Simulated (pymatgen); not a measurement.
# BaAl₂Si₂: X-ray and neutron lines compared

BaAl₂Si₂ (space group I4/mmm, No. 139), with a = 4.137 Å and c = 13.579 Å (computed by DFT). Both patterns were computed from this one structure by kinematic theory, for Mo Kα radiation (0.7107 Å) and neutrons of 1.594 Å (nuclear scattering alone). The axis d doesn’t depend on the wavelength, so lines of the same planes stand at the same place.

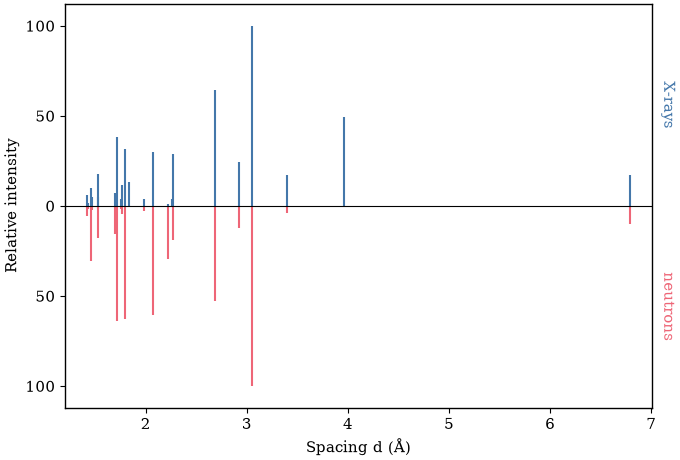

(103), at d = 3.054 Å, is the strongest line with both in the range shown. (116) goes from 32 % with X-rays to 63 % with neutrons. X-rays scatter from electrons, so Ba with 56 of them outweighs Al with 13, and the atoms' scattering falls off towards small d. Neutrons scatter from nuclei, without such a fall-off, and with scattering lengths that have nothing to do with the number of electrons: 5.1 fm for Ba, 4.1 fm for Si and 3.4 fm for Al. The X-ray pattern was computed with B factors of 0.5 to 0.7 Å², the neutron pattern with B factors of 0.4 to 0.8 Å². Both patterns are scaled to their strongest line in the range shown; lines under about 0.5 % are missing. The structure is taken as given: this run doesn't tell whether it is the form that the compound takes at room conditions.

Run times and hardware (pymatgen, BaAl2Si2), all on 1 thread of Arm Neoverse V1, shared host:

| run | wall time |
| --- | --- |
| X-ray powder pattern | 1.4 s |
| neutron powder pattern | 1.5 s |
